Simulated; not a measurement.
# FH₄O₂Si₂ radical: a spread of methods and bases

Aim: run FH₄O₂Si₂ radical under a spread of inputs, and see what each costs and gives.

The runs use an electronic-structure code, Gaussian basis; the settings change from run to run.

### 1 The relaxed structure

The geometry comes from an earlier relaxation with PBE0-D4 in a triple-zeta def2 set; it is a stationary point, not always the lowest conformer.

SMILES `O[SiH][SiH](O)F`, 9 atoms, charge 0, spin multiplicity 2.

Atoms are counted from 1 here; the program's logs count them from 0.

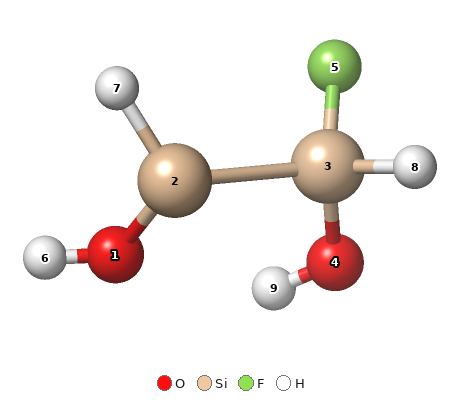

The structure; oxygen red, silicon light orange, fluorine green, hydrogen white; atoms are numbered from 1 in the order of the file.

### 2 wB97M-V/ANO-RCC-VTZP

Set apart from the defaults: restricted open-shell orbitals.

Contents of in.yaml:

```yaml
crystal:
  periodic: [false, false, false]
  atoms:
    - {symbol: O, position_ang: [-1.438863, 1.169783, -0.096237]}
    - {symbol: Si, position_ang: [0.216521, 1.338778, 0.007541]}
    - {symbol: Si, position_ang: [0.887158, -0.897855, 0.258860]}
    - {symbol: O, position_ang: [-0.436730, -1.676979, 0.816462]}
    - {symbol: F, position_ang: [1.372959, -1.514415, -1.137393]}
    - {symbol: H, position_ang: [-1.946242, 1.899862, -0.455392]}
    - {symbol: H, position_ang: [0.730561, 2.083458, -1.185637]}
    - {symbol: H, position_ang: [1.988639, -1.144258, 1.212634]}
    - {symbol: H, position_ang: [-1.285402, -1.304573, 0.562063]}
basis:
  gaussian: {orbitals: ANO-RCC-VTZP}
magnetization: {spin_polarized: false, initial_magnetization: 1}
hamiltonian: {xc: {name: wB97M-V}}
output: {forces: true}
```

Run with:

```
> dft run in.yaml --threads 2 --pin off --events-out ev --progress --plain --max-ram 20480MiB --backend cpu
```

Output:

```text
Functional definition: wB97M-V
  name "wB97M-V"
  cite "Mardirossian & Head-Gordon, J. Chem. Phys. 144, 214110 (2016) doi:10.1063/1.4952647"
  cite "Becke, J. Chem. Phys. 107, 8554 (1997) doi:10.1063/1.475007"
  cite "Vydrov & Van Voorhis, J. Chem. Phys. 133, 244103 (2010) doi:10.1063/1.3521275"
  # Of w^i u^j: cxij and so on, Table III.
  parameter omega = 0.3/bohr
  parameter cx = 0.15
  parameter cx01 = 1.007
  parameter cx10 = 0.259
  parameter css00 = 0.443
  parameter css04 = -1.437
  parameter css10 = -4.535
  parameter css20 = -3.390
  parameter css43 = 4.278
  parameter cos00 = 1.000
  parameter cos10 = 1.358
  parameter cos20 = 2.924
  parameter cos21 = -8.812
  parameter cos60 = -1.390
  parameter cos61 = 9.142
  parameter b = 6.0
  parameter c = 0.01
  gx(w, u) = 1 - cx + cx01*u + cx10*w
  gss(w, u) = css00 + css04*u^4 + css10*w + css20*w^2 + css43*w^4*u^3
  gos(w, u) = cos00 + cos10*w + (cos20 + cos21*u)*w^2 + (cos60 + cos61*u)*w^6
  exchange = spin_sum(e_x_unif_sr(omega)*gx(b97_w, b97_u_x)) + cx*exact_x_sr(omega) + exact_x_lr(omega)
  correlation = spin_sum(e_c_pw_mod_same_spin*gss(b97_w, b97_u_same))
      + integral(e_c_pw_mod_opposite_spin*gos(b97_w_opposite, b97_u_opposite)) + vv10(b, c)
1559 factors; their error is unknown
412 factors; integrals over basis functions are off by at most 1.1e-5 eV
mean field evaluation 1: about -22664.8834 eV, gradient 7.1e1 eV
mean field evaluation 2: about -22659.0709 eV, gradient 9.1e1 eV
mean field evaluation 4: about -22673.1377 eV, gradient 4.4e0 eV
mean field evaluation 8: about -22673.1759 eV, gradient 8.3e-2 eV
mean field evaluation 16: about -22673.2647 eV, gradient 2.9e-4 eV
mean field -22673.26468039 eV, -833.2271085137 hartree, gradient 7.0e-5 eV, S^2 0.750000; 0 other end points of the search recorded, 0 dependent functions left out
the calculation of the forces begins
reference -22673.26476238 eV, -833.2271115268 hartree; 29, 28 occupied and 185, 186 virtual orbitals, 1559 factors
Total energy: -22673.26476238 eV, -833.2271115268 hartree
Relativity: scalar
Atom 0 at    -1.438863     1.169783    -0.096237 Å, force    -0.262709    -0.004976    -0.051226 eV/Å
Atom 1 at     0.216521     1.338778     0.007541 Å, force     0.374794     0.046702    -0.025862 eV/Å
Atom 2 at     0.887158    -0.897855     0.258860 Å, force     0.233035     0.309452     0.353595 eV/Å
Atom 3 at    -0.436730    -1.676979     0.816462 Å, force    -0.230603    -0.108666     0.066415 eV/Å
Atom 4 at     1.372959    -1.514415    -1.137393 Å, force     0.104316    -0.150455    -0.332617 eV/Å
Atom 5 at    -1.946242     1.899862    -0.455392 Å, force    -0.024892    -0.020968     0.002956 eV/Å
Atom 6 at     0.730561     2.083458    -1.185637 Å, force    -0.061034    -0.071090     0.084460 eV/Å
Atom 7 at     1.988639    -1.144258     1.212634 Å, force    -0.126362     0.021709    -0.112828 eV/Å
Atom 8 at    -1.285402    -1.304573     0.562063 Å, force    -0.006546    -0.021708     0.015107 eV/Å
Dipole moment:    -0.285525     0.542162    -0.027783 e Å
```

It took 41 s on 2 threads of AMD EPYC 7R13, shared host; peak memory 1.3 GiB.

Largest force 0.524 eV/Å, dipole 2.95 D.

### 3 B97/def2-SVPD

This run has density fitting with def2-universal-jkfit.

Edit in.yaml of step 2 so:

```diff
@@ -13,5 +13,5 @@
 basis:
-  gaussian: {orbitals: ANO-RCC-VTZP}
-magnetization: {spin_polarized: false, initial_magnetization: 1}
-hamiltonian: {xc: {name: wB97M-V}}
+  gaussian: {orbitals: def2-SVPD, fitting: {mean_field: def2-universal-jkfit}}
+magnetization: {spin_polarized: true, initial_magnetization: 1}
+hamiltonian: {xc: {name: B97}}
 output: {forces: true}
```

The command is unchanged.

Output:

```text
Functional definition: B97
  name "B97"
  cite "Becke, J. Chem. Phys. 107, 8554 (1997) doi:10.1063/1.475007"
  parameter cx = 0.1943
  parameter cx0 = 0.8094
  parameter cx1 = 0.5073
  parameter cx2 = 0.7481
  parameter css0 = 0.1737
  parameter css1 = 2.3487
  parameter css2 = -2.4868
  parameter cos0 = 0.9454
  parameter cos1 = 0.7471
  parameter cos2 = -4.5961
  exchange = spin_sum(e_x_unif_s*poly(b97_u_x, cx0, cx1, cx2)) + cx*exact_x
  correlation = spin_sum(e_c_pw_same_spin*poly(b97_u_same, css0, css1, css2))
      + integral(e_c_pw_opposite_spin*poly(b97_u_opposite, cos0, cos1, cos2))
559 factors; integrals over basis functions are off by at most 3.4e-1 eV
mean field evaluation 1: about -22609.5380 eV, gradient 5.5e1 eV
mean field evaluation 2: about -22573.4537 eV, gradient 1.1e2 eV
mean field evaluation 4: about -22619.5158 eV, gradient 7.2e0 eV
mean field evaluation 8: about -22619.6860 eV, gradient 1.6e-1 eV
mean field evaluation 16: about -22619.6861 eV, gradient 8.3e-5 eV
mean field -22619.68610297 eV, -831.2581321101 hartree, gradient 8.3e-5 eV, S^2 0.752612; 0 other end points of the search recorded, 0 dependent functions left out
the calculation of the forces begins
reference -22619.68613827 eV, -831.2581334073 hartree; 29, 28 occupied and 120, 121 virtual orbitals, 559 factors
Total energy: -22619.68613827 eV, -831.2581334073 hartree
Atom 0 at    -1.438863     1.169783    -0.096237 Å, force    -0.937029    -0.151524    -0.073691 eV/Å
Atom 1 at     0.216521     1.338778     0.007541 Å, force     1.041306     0.212476     0.207147 eV/Å
Atom 2 at     0.887158    -0.897855     0.258860 Å, force     0.435052     0.980509     0.986831 eV/Å
Atom 3 at    -0.436730    -1.676979     0.816462 Å, force    -0.760662    -0.550225     0.388359 eV/Å
Atom 4 at     1.372959    -1.514415    -1.137393 Å, force     0.490981    -0.610580    -1.407507 eV/Å
Atom 5 at    -1.946242     1.899862    -0.455392 Å, force    -0.170822     0.103297    -0.054456 eV/Å
Atom 6 at     0.730561     2.083458    -1.185637 Å, force     0.015802     0.045184    -0.110319 eV/Å
Atom 7 at     1.988639    -1.144258     1.212634 Å, force     0.091511    -0.028500     0.066408 eV/Å
Atom 8 at    -1.285402    -1.304573     0.562063 Å, force    -0.206139    -0.000636    -0.002772 eV/Å
Dipole moment:    -0.292475     0.547304    -0.032387 e Å
```

It took 9.6 s on 2 threads of AMD EPYC 7R13, shared host.

Largest force 1.611 eV/Å, dipole 2.98 D, ⟨S²⟩ 0.753.

### 4 PBEsol/def2-mTZVP

This run has coordinates scaled by 1.12, relativity set to none.

Contents of in.yaml:

```yaml
crystal:
  periodic: [false, false, false]
  atoms:
    - {symbol: O, position_ang: [-1.611526, 1.310157, -0.107786]}
    - {symbol: Si, position_ang: [0.242504, 1.499431, 0.008445]}
    - {symbol: Si, position_ang: [0.993617, -1.005598, 0.289923]}
    - {symbol: O, position_ang: [-0.489138, -1.878217, 0.914438]}
    - {symbol: F, position_ang: [1.537714, -1.696144, -1.273880]}
    - {symbol: H, position_ang: [-2.179791, 2.127845, -0.510039]}
    - {symbol: H, position_ang: [0.818228, 2.333473, -1.327913]}
    - {symbol: H, position_ang: [2.227275, -1.281568, 1.358150]}
    - {symbol: H, position_ang: [-1.439651, -1.461122, 0.629511]}
basis:
  gaussian: {orbitals: def2-mTZVP}
magnetization: {spin_polarized: true, initial_magnetization: 1}
hamiltonian: {xc: {name: PBEsol}, pseudopotentials: {relativity: none}}
```

The command is unchanged.

Output:

```text
Functional definition: PBEsol
  name "PBEsol"
  cite "Perdew et al., Phys. Rev. Lett. 100, 136406 (2008) doi:10.1103/PhysRevLett.100.136406"
  cite "Perdew, Burke & Ernzerhof, Phys. Rev. Lett. 77, 3865 (1996) doi:10.1103/PhysRevLett.77.3865"
  parent pbesol
  exchange = pbesol_x
  correlation = pbesol_c
1051 factors; their error is unknown
mean field evaluation 1: about -22556.1846 eV, gradient 6.2e1 eV
mean field evaluation 2: about -22365.4190 eV, gradient 1.9e2 eV
mean field evaluation 4: about -22566.5723 eV, gradient 2.9e1 eV
mean field evaluation 8: about -22569.0846 eV, gradient 3.6e-1 eV
mean field evaluation 16: about -22569.0702 eV, gradient 1.6e-3 eV
mean field -22569.07022103 eV, -829.3980327577 hartree, gradient 3.7e-5 eV, S^2 0.751757; 0 other end points of the search recorded, 0 dependent functions left out
reference -22569.07026641 eV, -829.3980344253 hartree; 29, 28 occupied and 94, 95 virtual orbitals, 1051 factors
Total energy: -22569.07026641 eV, -829.3980344253 hartree
```

It took 2.3 s on 2 threads of AMD EPYC 7R13, shared host.

⟨S²⟩ 0.752.

### 5 SPW92/def2-mTZVP

Set apart from the defaults: a grid of angular degree 47, high accuracy.

Contents of in.yaml:

```yaml
crystal:
  periodic: [false, false, false]
  atoms:
    - {symbol: O, position_ang: [-1.438863, 1.169783, -0.096237]}
    - {symbol: Si, position_ang: [0.216521, 1.338778, 0.007541]}
    - {symbol: Si, position_ang: [0.887158, -0.897855, 0.258860]}
    - {symbol: O, position_ang: [-0.436730, -1.676979, 0.816462]}
    - {symbol: F, position_ang: [1.372959, -1.514415, -1.137393]}
    - {symbol: H, position_ang: [-1.946242, 1.899862, -0.455392]}
    - {symbol: H, position_ang: [0.730561, 2.083458, -1.185637]}
    - {symbol: H, position_ang: [1.988639, -1.144258, 1.212634]}
    - {symbol: H, position_ang: [-1.285402, -1.304573, 0.562063]}
basis:
  gaussian: {orbitals: def2-mTZVP, final_grid: {core_spheres: 20, valence_spheres: 16, degree: 47}}
magnetization: {spin_polarized: true, initial_magnetization: 1}
hamiltonian: {xc: {name: SPW92}}
accuracy: high
```

Same command.

Output:

```text
Functional definition: SPW92
  name "SPW92"
  cite "Dirac, Proc. Camb. Phil. Soc. 26, 376 (1930) doi:10.1017/S0305004100016108"
  cite "Slater, Phys. Rev. 81, 385 (1951) doi:10.1103/PhysRev.81.385"
  cite "Perdew & Wang, Phys. Rev. B 45, 13244 (1992) doi:10.1103/PhysRevB.45.13244"
  exchange = slater_x
  correlation = pw_c
2401 factors; integrals over basis functions are off by at most 5.5e-9 eV
mean field evaluation 1: about -22514.1914 eV, gradient 6.4e1 eV
mean field evaluation 2: about -22417.8650 eV, gradient 1.6e2 eV
mean field evaluation 4: about -22526.1381 eV, gradient 1.7e1 eV
mean field evaluation 8: about -22526.9406 eV, gradient 2.8e-1 eV
mean field evaluation 16: about -22526.9409 eV, gradient 4.5e-5 eV
mean field -22526.94090415 eV, -827.8498089184 hartree, gradient 8.3e-8 eV, S^2 0.751151; 0 other end points of the search recorded, 0 dependent functions left out
reference -22526.94090816 eV, -827.8498090657 hartree; 29, 28 occupied and 94, 95 virtual orbitals, 2401 factors
Total energy: -22526.94090816 eV, -827.8498090657 hartree
```

Wall time 3.4 s (2 threads of AMD EPYC 7R13, shared host).

⟨S²⟩ 0.751.

### 6 wB97M-V/cc-pVTZ-DK

Edit in.yaml of step 5 so:

```diff
@@ -13,5 +13,4 @@
 basis:
-  gaussian: {orbitals: def2-mTZVP, final_grid: {core_spheres: 20, valence_spheres: 16, degree: 47}}
+  gaussian: {orbitals: cc-pVTZ-DK}
 magnetization: {spin_polarized: true, initial_magnetization: 1}
-hamiltonian: {xc: {name: SPW92}}
-accuracy: high
+hamiltonian: {xc: {name: wB97M-V}}
```

Same command.

Output:

```text
Functional definition: wB97M-V
  name "wB97M-V"
  cite "Mardirossian & Head-Gordon, J. Chem. Phys. 144, 214110 (2016) doi:10.1063/1.4952647"
  cite "Becke, J. Chem. Phys. 107, 8554 (1997) doi:10.1063/1.475007"
  cite "Vydrov & Van Voorhis, J. Chem. Phys. 133, 244103 (2010) doi:10.1063/1.3521275"
  # Of w^i u^j: cxij and so on, Table III.
  parameter omega = 0.3/bohr
  parameter cx = 0.15
  parameter cx01 = 1.007
  parameter cx10 = 0.259
  parameter css00 = 0.443
  parameter css04 = -1.437
  parameter css10 = -4.535
  parameter css20 = -3.390
  parameter css43 = 4.278
  parameter cos00 = 1.000
  parameter cos10 = 1.358
  parameter cos20 = 2.924
  parameter cos21 = -8.812
  parameter cos60 = -1.390
  parameter cos61 = 9.142
  parameter b = 6.0
  parameter c = 0.01
  gx(w, u) = 1 - cx + cx01*u + cx10*w
  gss(w, u) = css00 + css04*u^4 + css10*w + css20*w^2 + css43*w^4*u^3
  gos(w, u) = cos00 + cos10*w + (cos20 + cos21*u)*w^2 + (cos60 + cos61*u)*w^6
  exchange = spin_sum(e_x_unif_sr(omega)*gx(b97_w, b97_u_x)) + cx*exact_x_sr(omega) + exact_x_lr(omega)
  correlation = spin_sum(e_c_pw_mod_same_spin*gss(b97_w, b97_u_same))
      + integral(e_c_pw_mod_opposite_spin*gos(b97_w_opposite, b97_u_opposite)) + vv10(b, c)
1290 factors; their error is unknown
269 factors; integrals over basis functions are off by at most 9.9e-6 eV
mean field evaluation 1: about -22664.6820 eV, gradient 4.9e1 eV
mean field evaluation 2: about -22661.6140 eV, gradient 5.9e1 eV
mean field evaluation 4: about -22672.2876 eV, gradient 1.8e0 eV
mean field evaluation 8: about -22672.3042 eV, gradient 5.7e-2 eV
mean field evaluation 16: about -22672.3080 eV, gradient 1.7e-3 eV
mean field -22672.30797459 eV, -833.1919502238 hartree, gradient 4.3e-5 eV, S^2 0.751863; 0 other end points of the search recorded, 0 dependent functions left out
reference -22672.30802163 eV, -833.1919519527 hartree; 29, 28 occupied and 185, 186 virtual orbitals, 1290 factors
Total energy: -22672.30802163 eV, -833.1919519527 hartree
Relativity: scalar
```

Run time: 17 s. Hardware: 2 threads of AMD EPYC 7R13, shared host; peak memory 1 GiB.

⟨S²⟩ 0.752.

[end of part 1 of 2]
